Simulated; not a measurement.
# H3O (doublet): the correlation ladder at distance H1–H2 along a hydrogen transfer = 0.816 Å, 6-31G

How much of the correlation energy of H3O (doublet) does each wave-function method recover here?

The runs use an electronic-structure code, Gaussian basis; 6-31G, core rule «outside noble gas», up to 1 orbitals frozen.

Plan: UHF; CCSD(T) on ROHF; CCSD(T) on UHF; BCCD(T) on ROHF; CISD; CCSDT(Q) on ROHF; CCSDT(Q) on UHF; CISDTQ; CCSDTQ on ROHF; CCSDTQ on UHF; CASSCF and MRCISD+Q, 3 electrons in 3 orbitals; CASSCF and NEVPT2, 3 electrons in 3 orbitals; CASSCF and MRCISD+Q, 9 electrons in 7 orbitals; CASSCF and NEVPT4(SD), 9 electrons in 7 orbitals; CASSCF and NEVPT2, 9 electrons in 7 orbitals; Full CI.

24 further runs of the same task are left out: 1 that didn't finish, 23 set aside as unsound or not needed.

## (1) What is computed

The geometry derives from fragments relaxed apart (PBE0/def2-TZVP) and kept rigid, so it is no stationary point. A hydrogen atom is moved between rigid fragments.

4 atoms, charge 0, spin multiplicity 2.

Atoms are counted from 1 here; the program's logs count them from 0.

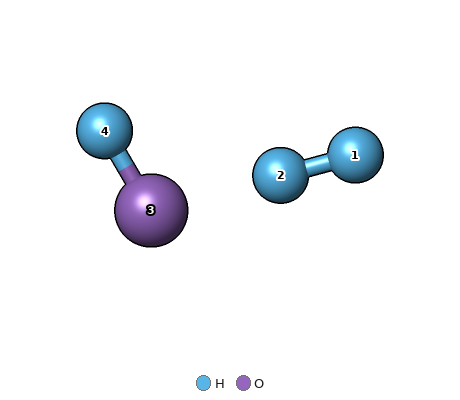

The structure; hydrogen blue, oxygen purple; atoms are numbered from 1 in the order of the file.

Geometry (Å):

```
H    -2.04937    0.04980    0.00000
H    -1.23337    0.04980    0.00000
O     0.17963    0.04980    0.00000
H     0.43149   -0.89015    0.00000
```

In the tables R marks a restricted open-shell determinant and U an unrestricted one; 'pair' is the active space of 3 electrons in 3 orbitals; 'valence' is the active space of 9 electrons in 7 orbitals; energies count from the table's Hartree-Fock row.

## (2) UHF

Input file in.yaml:

```yaml
crystal:
  periodic: [false, false, false]
  atoms:
    - {symbol: H, position_ang: [-2.049374, 0.049803, 0.000000]}
    - {symbol: H, position_ang: [-1.233374, 0.049803, 0.000000]}
    - {symbol: O, position_ang: [0.179626, 0.049803, 0.000000]}
    - {symbol: H, position_ang: [0.431485, -0.890147, 0.000000]}
basis:
  gaussian: {orbitals: 6-31G}
magnetization: {spin_polarized: true, initial_magnetization: 1}
hamiltonian: {xc: hf}
output: {orbitals: {seedname: orbitals}}
```

Run with:

```console
$ dft run in.yaml --threads 1 --pin off --events-out ev --progress --plain --max-ram 2393MiB
```

Output:

```text
Functional definition: HF
  name "HF"
  cite "Fock, Z. Phys. 61, 126 (1930) doi:10.1007/BF01340294"
  parent pbe
  exchange = exact_x
  correlation = 0
171 factors; integrals over basis functions are off by at most 1.1e-3 eV
mean field evaluation 1: about -2078.3496 eV, gradient 1.8e1 eV
mean field evaluation 2: about -2078.3506 eV, gradient 1.8e1 eV
mean field evaluation 4: about -2080.4186 eV, gradient 2.9e0 eV
mean field evaluation 8: about -2080.6066 eV, gradient 2.4e-1 eV
mean field evaluation 16: about -2080.3650 eV, gradient 7.0e-1 eV
mean field evaluation 32: about -2080.0627 eV, gradient 2.6e0 eV
mean field -2080.60926451 eV, -76.4609801831 hartree, gradient 1.6e-5 eV, S^2 0.772084; 2 other end points of the search recorded, 0 dependent functions left out
reference -2080.60926451 eV, -76.4609801831 hartree; 6, 5 occupied and 9, 10 virtual orbitals, 171 factors
Total energy: -2080.60926451 eV, -76.4609801831 hartree
```

Wall time 0.09 s (1 thread of Intel Xeon 6975P-C, shared host).

From the report: ⟨S²⟩ of the determinant 0.772 (pure doublet: 0.75).

## (3) CCSD(T) on ROHF

Edit in.yaml of step 2 so:

```diff
@@ -9,4 +9,3 @@
   gaussian: {orbitals: 6-31G}
-magnetization: {spin_polarized: true, initial_magnetization: 1}
-hamiltonian: {xc: hf}
-output: {orbitals: {seedname: orbitals}}
+magnetization: {spin_polarized: false, initial_magnetization: 1}
+correlation: {method: ccsd_t, electrons: outside_noble_gas}
```

The command is unchanged.

Output, shortened:

```text
Functional definition: HF
  name "HF"
  cite "Fock, Z. Phys. 61, 126 (1930) doi:10.1007/BF01340294"
  parent pbe
[...]
171 factors; integrals over basis functions are off by at most 1.1e-3 eV
[...]
mean field -2080.47361424 eV, -76.4559951276 hartree, gradient 1.7e-6 eV, S^2 0.750000; 6 other end points of the search recorded, 0 dependent functions left out
[...]
determinant -2080.47361424 eV, -76.4559951276 hartree, with singles and doubles -2084.18266669 eV, -76.5923002911 hartree
determinant -2080.11476746 eV, -76.4428077518 hartree, with singles and doubles -2083.50183302 eV, -76.5672801153 hartree
1 core orbitals not correlated: weight in the atoms' cores, before any rotation towards them, 1.000 or more for the frozen orbitals, at most 0.000 for the correlated occupied ones
reference -2080.47361424 eV, -76.4559951276 hartree; 5, 4 occupied and 9, 10 virtual orbitals, 171 factors
second order -3.11446867 eV of doubles, -0.05658510 eV of singles
cycle   1  -3.70926114 eV  change   -2.1e-4 eV  update   1.2e-3
[...]
cycle   7  -3.70997082 eV  change   -6.3e-6 eV  update   6.3e-6
perturbative correction -0.03308498 eV, -0.0012158507 hartree
Total energy: -2084.21667004 eV, -76.5935498911 hartree
```

It took 0.27 s on 1 thread of Intel Xeon 6975P-C, shared host.

From the report: correlation -3.7431 eV; T1 0.034; largest double amplitude 0.07.

## (4) CCSD(T) on UHF

Edit in.yaml of step 3 so:

```diff
@@ -9,3 +9,3 @@
   gaussian: {orbitals: 6-31G}
-magnetization: {spin_polarized: false, initial_magnetization: 1}
+magnetization: {spin_polarized: true, initial_magnetization: 1}
 correlation: {method: ccsd_t, electrons: outside_noble_gas}
```

Same command.

Output, shortened:

```text
Functional definition: HF
  name "HF"
  cite "Fock, Z. Phys. 61, 126 (1930) doi:10.1007/BF01340294"
  parent pbe
[...]
171 factors; integrals over basis functions are off by at most 1.1e-3 eV
[...]
mean field -2080.60926451 eV, -76.4609801831 hartree, gradient 9.7e-7 eV, S^2 0.772084; 6 other end points of the search recorded, 0 dependent functions left out
determinant -2080.60926451 eV, -76.4609801831 hartree, with singles and doubles -2084.18532966 eV, -76.5923981533 hartree
determinant -2080.15511329 eV, -76.4442904338 hartree, with singles and doubles -2083.50213703 eV, -76.5672912875 hartree
1 core orbitals not correlated: weight in the atoms' cores, before any rotation towards them, 1.000 or more for the frozen orbitals, at most 0.000 for the correlated occupied ones
reference -2080.60926451 eV, -76.4609801831 hartree; 5, 4 occupied and 9, 10 virtual orbitals, 171 factors
second order -3.08234701 eV of doubles, -0.00000000 eV of singles
cycle   1  -3.57604463 eV  change    2.1e-5 eV  update   9.8e-4
[...]
cycle   7  -3.57657535 eV  change   -6.5e-6 eV  update   4.8e-6
perturbative correction -0.03102746 eV, -0.0011402381 hartree
Total energy: -2084.21686732 eV, -76.5935571410 hartree
```

Run time: 0.24 s. Hardware: 1 thread of Intel Xeon 6975P-C, shared host.

From the report: ⟨S²⟩ of the determinant 0.772 (pure doublet: 0.75); correlation -3.6076 eV; T1 0.021; largest double amplitude 0.06.

## (5) BCCD(T) on ROHF

Edit in.yaml of step 4 so:

```diff
@@ -9,3 +9,3 @@
   gaussian: {orbitals: 6-31G}
-magnetization: {spin_polarized: true, initial_magnetization: 1}
-correlation: {method: ccsd_t, electrons: outside_noble_gas}
+magnetization: {spin_polarized: false, initial_magnetization: 1}
+correlation: {method: bccd_t, electrons: outside_noble_gas}
```

Same command.

Output, shortened:

```text
Functional definition: HF
  name "HF"
  cite "Fock, Z. Phys. 61, 126 (1930) doi:10.1007/BF01340294"
  parent pbe
[...]
171 factors; integrals over basis functions are off by at most 1.1e-3 eV
[...]
mean field -2080.47361424 eV, -76.4559951276 hartree, gradient 1.7e-6 eV, S^2 0.750000; 6 other end points of the search recorded, 0 dependent functions left out
[...]
determinant -2080.47361424 eV, -76.4559951276 hartree, with singles and doubles -2084.18266669 eV, -76.5923002911 hartree
determinant -2080.11476746 eV, -76.4428077518 hartree, with singles and doubles -2083.50183302 eV, -76.5672801153 hartree
1 core orbitals not correlated: weight in the atoms' cores, before any rotation towards them, 1.000 or more for the frozen orbitals, at most 0.000 for the correlated occupied ones
reference -2080.47361424 eV, -76.4559951276 hartree; 5, 4 occupied and 9, 10 virtual orbitals, 171 factors
second order -3.11446867 eV of doubles, -0.05658510 eV of singles
cycle   1  -3.70529354 eV  change    3.8e-3 eV  update   9.0e-3
[...]
cycle  10  -3.70159679 eV  change    2.5e-6 eV  update   4.9e-6
perturbative correction -0.04069175 eV, -0.0014953942 hartree
Total energy: -2084.21590278 eV, -76.5935216949 hartree
```

It took 0.33 s on 1 thread of Intel Xeon 6975P-C, shared host.

From the report: correlation -3.7423 eV; largest double amplitude 0.06.

## (6) CISD

Edit in.yaml of step 5 so:

```diff
@@ -10,2 +10,2 @@
 magnetization: {spin_polarized: false, initial_magnetization: 1}
-correlation: {method: bccd_t, electrons: outside_noble_gas}
+correlation: {active_space: {ras: {orbitals: [4, 1, 9], electrons: 9, max_holes: 2, max_particles: 2}, fixed_orbitals: true}}
```

Launched as before.

Output:

```text
Functional definition: HF
  name "HF"
  cite "Fock, Z. Phys. 61, 126 (1930) doi:10.1007/BF01340294"
  parent pbe
  exchange = exact_x
  correlation = 0
171 factors; integrals over basis functions are off by at most 1.1e-3 eV
mean field evaluation 1: about -2077.9364 eV, gradient 2.4e1 eV
mean field evaluation 2: about -2077.9369 eV, gradient 2.4e1 eV
mean field evaluation 4: about -2080.1955 eV, gradient 3.7e0 eV
mean field evaluation 8: about -2080.4715 eV, gradient 3.2e-1 eV
mean field evaluation 16: about -2080.0205 eV, gradient 4.3e0 eV
mean field evaluation 32: about -2080.4736 eV, gradient 8.0e-2 eV
mean field -2080.47361424 eV, -76.4559951276 hartree, gradient 1.7e-6 eV, S^2 0.750000; 6 other end points of the search recorded, 0 dependent functions left out
reference -2080.47361424 eV, -76.4559951276 hartree; 6, 5 occupied and 9, 10 virtual orbitals, 171 factors
state -2084.00298884 eV, -76.5856972521 hartree
Total energy: -2084.00298884 eV, -76.5856972521 hartree
```

Run time: 0.21 s. Hardware: 1 thread of Intel Xeon 6975P-C, shared host.

From the report: 2,036 determinants.

## (7) CCSDT(Q) on ROHF

Edit in.yaml of step 6 so:

```diff
@@ -10,2 +10,2 @@
 magnetization: {spin_polarized: false, initial_magnetization: 1}
-correlation: {active_space: {ras: {orbitals: [4, 1, 9], electrons: 9, max_holes: 2, max_particles: 2}, fixed_orbitals: true}}
+correlation: {method: ccsdt_q, electrons: outside_noble_gas}
```

The command is unchanged.

Output, shortened:

```text
Functional definition: HF
  name "HF"
  cite "Fock, Z. Phys. 61, 126 (1930) doi:10.1007/BF01340294"
  parent pbe
[...]
269 factors; integrals over basis functions are off by at most 2.2e-8 eV
[...]
mean field -2080.47364586 eV, -76.4559962898 hartree, gradient 1.7e-6 eV, S^2 0.750000; 6 other end points of the search recorded, 0 dependent functions left out
[...]
determinant -2080.47364586 eV, -76.4559962898 hartree, with singles and doubles -2084.18274224 eV, -76.5923030676 hartree
determinant -2080.11480341 eV, -76.4428090730 hartree, with singles and doubles -2083.50192123 eV, -76.5672833570 hartree
1 core orbitals not correlated: weight in the atoms' cores, before any rotation towards them, 1.000 or more for the frozen orbitals, at most 0.000 for the correlated occupied ones
reference -2080.47364586 eV, -76.4559962898 hartree; 5, 4 occupied and 9, 10 virtual orbitals, 269 factors
second order -3.11455822 eV of doubles, -0.05658460 eV of singles
cycle   1  -3.44697724 eV  change   -2.7e-1 eV  update   6.0e-2
[...]
cycle  16  -3.74834961 eV  change    5.1e-7 eV  update   3.4e-7
perturbative correction -0.00774305 eV, -0.0002845520 hartree
Total energy: -2084.22973853 eV, -76.5940301492 hartree
```

Run time: 1.5 s. Hardware: 1 thread of Intel Xeon 6975P-C, shared host.

From the report: correlation -3.7561 eV; T1 0.034; largest double amplitude 0.07.

## (8) CCSDT(Q) on UHF

Edit in.yaml of step 7 so:

```diff
@@ -9,3 +9,3 @@
   gaussian: {orbitals: 6-31G}
-magnetization: {spin_polarized: false, initial_magnetization: 1}
+magnetization: {spin_polarized: true, initial_magnetization: 1}
 correlation: {method: ccsdt_q, electrons: outside_noble_gas}
```

The command is unchanged.

Output, shortened:

```text
Functional definition: HF
  name "HF"
  cite "Fock, Z. Phys. 61, 126 (1930) doi:10.1007/BF01340294"
  parent pbe
[...]
269 factors; integrals over basis functions are off by at most 2.2e-8 eV
[...]
mean field -2080.60929390 eV, -76.4609812633 hartree, gradient 9.8e-7 eV, S^2 0.772084; 6 other end points of the search recorded, 0 dependent functions left out
determinant -2080.60929390 eV, -76.4609812633 hartree, with singles and doubles -2084.18540508 eV, -76.5924009251 hartree
determinant -2080.15514903 eV, -76.4442917472 hartree, with singles and doubles -2083.50222511 eV, -76.5672945243 hartree
1 core orbitals not correlated: weight in the atoms' cores, before any rotation towards them, 1.000 or more for the frozen orbitals, at most 0.000 for the correlated occupied ones
reference -2080.60929390 eV, -76.4609812633 hartree; 5, 4 occupied and 9, 10 virtual orbitals, 269 factors
second order -3.08243434 eV of doubles, -0.00000000 eV of singles
cycle   1  -3.34401746 eV  change   -2.6e-1 eV  update   5.4e-2
[...]
cycle  16  -3.61291440 eV  change    8.6e-7 eV  update   3.9e-7
perturbative correction -0.00772375 eV, -0.0002838426 hartree
Total energy: -2084.22993206 eV, -76.5940372613 hartree
```

It took 1.3 s on 1 thread of Intel Xeon 6975P-C, shared host.

From the report: ⟨S²⟩ of the determinant 0.772 (pure doublet: 0.75); correlation -3.6206 eV; T1 0.020; largest double amplitude 0.07.

## (9) CISDTQ

Edit in.yaml of step 8 so:

```diff
@@ -9,3 +9,3 @@
   gaussian: {orbitals: 6-31G}
-magnetization: {spin_polarized: true, initial_magnetization: 1}
-correlation: {method: ccsdt_q, electrons: outside_noble_gas}
+magnetization: {spin_polarized: false, initial_magnetization: 1}
+correlation: {active_space: {ras: {orbitals: [4, 1, 9], electrons: 9, max_holes: 4, max_particles: 4}, fixed_orbitals: true}}
```

Same command.

Output:

```text
Functional definition: HF
  name "HF"
  cite "Fock, Z. Phys. 61, 126 (1930) doi:10.1007/BF01340294"
  parent pbe
  exchange = exact_x
  correlation = 0
171 factors; integrals over basis functions are off by at most 1.1e-3 eV
mean field evaluation 1: about -2077.9364 eV, gradient 2.4e1 eV
mean field evaluation 2: about -2077.9369 eV, gradient 2.4e1 eV
mean field evaluation 4: about -2080.1955 eV, gradient 3.7e0 eV
mean field evaluation 8: about -2080.4715 eV, gradient 3.2e-1 eV
mean field evaluation 16: about -2080.0205 eV, gradient 4.3e0 eV
mean field evaluation 32: about -2080.4736 eV, gradient 8.0e-2 eV
mean field -2080.47361424 eV, -76.4559951276 hartree, gradient 1.7e-6 eV, S^2 0.750000; 6 other end points of the search recorded, 0 dependent functions left out
reference -2080.47361424 eV, -76.4559951276 hartree; 6, 5 occupied and 9, 10 virtual orbitals, 171 factors
state -2084.22376856 eV, -76.5938107568 hartree
Total energy: -2084.22376856 eV, -76.5938107568 hartree
```

It took 1.7 s on 1 thread of Intel Xeon 6975P-C, shared host.

From the report: 115,202 determinants.

## (10) CCSDTQ on ROHF

Edit in.yaml of step 9 so:

```diff
@@ -10,2 +10,2 @@
 magnetization: {spin_polarized: false, initial_magnetization: 1}
-correlation: {active_space: {ras: {orbitals: [4, 1, 9], electrons: 9, max_holes: 4, max_particles: 4}, fixed_orbitals: true}}
+correlation: {method: ccsdtq, electrons: outside_noble_gas}
```

Same command.

Output, shortened:

```text
Functional definition: HF
  name "HF"
  cite "Fock, Z. Phys. 61, 126 (1930) doi:10.1007/BF01340294"
  parent pbe
[...]
269 factors; integrals over basis functions are off by at most 2.2e-8 eV
[...]
mean field -2080.47364586 eV, -76.4559962898 hartree, gradient 1.7e-6 eV, S^2 0.750000; 6 other end points of the search recorded, 0 dependent functions left out
[...]
determinant -2080.47364586 eV, -76.4559962898 hartree, with singles and doubles -2084.18274224 eV, -76.5923030676 hartree
determinant -2080.11480341 eV, -76.4428090730 hartree, with singles and doubles -2083.50192123 eV, -76.5672833570 hartree
1 core orbitals not correlated: weight in the atoms' cores, before any rotation towards them, 1.000 or more for the frozen orbitals, at most 0.000 for the correlated occupied ones
reference -2080.47364586 eV, -76.4559962898 hartree; 5, 4 occupied and 9, 10 virtual orbitals, 269 factors
second order -3.11455822 eV of doubles, -0.05658460 eV of singles
cycle   1  -3.44697724 eV  change   -2.7e-1 eV  update   6.0e-2
[...]
cycle  16  -3.75613945 eV  change    6.9e-7 eV  update   8.4e-7
Total energy: -2084.22978532 eV, -76.5940318687 hartree
```

Wall time 12 s (1 thread of Intel Xeon 6975P-C, shared host).

From the report: correlation -3.7561 eV; T1 0.034; largest double amplitude 0.07.

## (11) CCSDTQ on UHF

Edit in.yaml of step 10 so:

```diff
@@ -9,3 +9,3 @@
   gaussian: {orbitals: 6-31G}
-magnetization: {spin_polarized: false, initial_magnetization: 1}
+magnetization: {spin_polarized: true, initial_magnetization: 1}
 correlation: {method: ccsdtq, electrons: outside_noble_gas}
```

Same command.

Output, shortened:

```text
Functional definition: HF
  name "HF"
  cite "Fock, Z. Phys. 61, 126 (1930) doi:10.1007/BF01340294"
  parent pbe
[...]
269 factors; integrals over basis functions are off by at most 2.2e-8 eV
[...]
mean field -2080.60929390 eV, -76.4609812633 hartree, gradient 9.8e-7 eV, S^2 0.772084; 6 other end points of the search recorded, 0 dependent functions left out
determinant -2080.60929390 eV, -76.4609812633 hartree, with singles and doubles -2084.18540508 eV, -76.5924009251 hartree
determinant -2080.15514903 eV, -76.4442917472 hartree, with singles and doubles -2083.50222511 eV, -76.5672945243 hartree
1 core orbitals not correlated: weight in the atoms' cores, before any rotation towards them, 1.000 or more for the frozen orbitals, at most 0.000 for the correlated occupied ones
reference -2080.60929390 eV, -76.4609812633 hartree; 5, 4 occupied and 9, 10 virtual orbitals, 269 factors
second order -3.08243434 eV of doubles, -0.00000000 eV of singles
cycle   1  -3.34401746 eV  change   -2.6e-1 eV  update   5.4e-2
[...]
cycle  16  -3.62072517 eV  change    2.6e-7 eV  update   8.8e-7
Total energy: -2084.23001907 eV, -76.5940404591 hartree
```

Run time: 13 s. Hardware: 1 thread of Intel Xeon 6975P-C, shared host.

From the report: ⟨S²⟩ of the determinant 0.772 (pure doublet: 0.75); correlation -3.6207 eV; T1 0.020; largest double amplitude 0.07.

## (12) CASSCF and MRCISD+Q, 3 electrons in 3 orbitals

Edit in.yaml of step 11 so:

```diff
@@ -9,3 +9,3 @@
   gaussian: {orbitals: 6-31G}
-magnetization: {spin_polarized: true, initial_magnetization: 1}
-correlation: {method: ccsdtq, electrons: outside_noble_gas}
+magnetization: {spin_polarized: false, initial_magnetization: 1}
+correlation: {method: fic_mrcisd_q, electrons: outside_noble_gas, active_space: {window: {electrons: 3, orbitals: 3}}}
```

The command is unchanged.

Output, shortened:

```text
Functional definition: HF
  name "HF"
  cite "Fock, Z. Phys. 61, 126 (1930) doi:10.1007/BF01340294"
  parent pbe
[...]
171 factors; integrals over basis functions are off by at most 1.1e-3 eV
[...]
mean field -2080.47361424 eV, -76.4559951276 hartree, gradient 1.7e-6 eV, S^2 0.750000; 6 other end points of the search recorded, 0 dependent functions left out
reference -2080.47361424 eV, -76.4559951276 hartree; 6, 5 occupied and 9, 10 virtual orbitals, 171 factors
state -2081.14671439 eV, -76.4807311019 hartree
contracted CI cycle   1: correlation 0.00000000 eV, 0.0000000000 hartree, residual 1.54e1 eV
contracted CI cycle   2: correlation -2.69700434 eV, -0.0991130813 hartree, residual 3.32e0 eV
contracted CI cycle   3: correlation -2.87821178 eV, -0.1057723321 hartree, residual 1.15e0 eV
contracted CI cycle   4: correlation -2.90393476 eV, -0.1067176342 hartree, residual 4.90e-1 eV
[...]
contracted CI cycle   4: correlation -2.95087462 eV, -0.1084426420 hartree, residual 1.66e-1 eV
contracted CI cycle   5: correlation -2.95133463 eV, -0.1084595473 hartree, residual 6.38e-2 eV
contracted CI cycle   6: correlation -2.95139784 eV, -0.1084618702 hartree, residual 2.55e-2 eV
contracted CI cycle   7: correlation -2.95141208 eV, -0.1084623934 hartree, residual 1.12e-2 eV
contracted CI cycle   8: correlation -2.95141479 eV, -0.1084624928 hartree, residual 5.53e-3 eV
contracted CI cycle   9: correlation -2.95141538 eV, -0.1084625147 hartree, residual 2.45e-3 eV
contracted CI cycle  10: correlation -2.95141549 eV, -0.1084625186 hartree, residual 9.47e-4 eV
state -2081.10622933 eV, -76.4792433033 hartree; corrected -2084.17033676 eV, -76.5918471745 hartree
state -2081.14671439 eV, -76.4807311019 hartree; corrected -2084.21563457 eV, -76.5935118382 hartree
the orbitals are reached from a further start. From the first start the search ends at -2081.10622932 eV, -76.4792433031 hartree
Total energy: -2084.21563457 eV, -76.5935118382 hartree
```

Run time: 0.27 s. Hardware: 1 thread of Intel Xeon 6975P-C, shared host.

From the report: 9 determinants; active occupations 1.97, 1.00, 0.03.

## (13) CASSCF and NEVPT2, 3 electrons in 3 orbitals

Edit in.yaml of step 12 so:

```diff
@@ -10,2 +10,2 @@
 magnetization: {spin_polarized: false, initial_magnetization: 1}
-correlation: {method: fic_mrcisd_q, electrons: outside_noble_gas, active_space: {window: {electrons: 3, orbitals: 3}}}
+correlation: {method: sc_nevpt2, electrons: outside_noble_gas, active_space: {window: {electrons: 3, orbitals: 3}}}
```

The command is unchanged.

Output, shortened:

```text
Functional definition: HF
  name "HF"
  cite "Fock, Z. Phys. 61, 126 (1930) doi:10.1007/BF01340294"
  parent pbe
[...]
171 factors; integrals over basis functions are off by at most 1.1e-3 eV
[...]
mean field -2080.47361424 eV, -76.4559951276 hartree, gradient 1.7e-6 eV, S^2 0.750000; 6 other end points of the search recorded, 0 dependent functions left out
reference -2080.47361424 eV, -76.4559951276 hartree; 6, 5 occupied and 9, 10 virtual orbitals, 171 factors
state -2081.14671439 eV, -76.4807311019 hartree
state -2081.14671439 eV, -76.4807311019 hartree; corrected -2083.74733907 eV, -76.5763022963 hartree
state -2081.10622933 eV, -76.4792433033 hartree
state -2081.10622933 eV, -76.4792433033 hartree; corrected -2083.86908742 eV, -76.5807764656 hartree
state -2081.10622933 eV, -76.4792433033 hartree; corrected -2083.86908742 eV, -76.5807764656 hartree
WARN: the results are in doubt because another end's mean lies 0.040 eV lower, and its corrected mean 0.122 eV higher
Total energy: -2083.86908742 eV, -76.5807764656 hartree
In doubt: another end's mean lies 0.040 eV lower, and its corrected mean 0.122 eV higher
```

Run time: 0.18 s. Hardware: 1 thread of Intel Xeon 6975P-C, shared host.

From the report: 9 determinants; active occupations 1.97, 1.00, 0.03. The program marks this result as in doubt; its last lines say why.

[end of part 1 of 2]
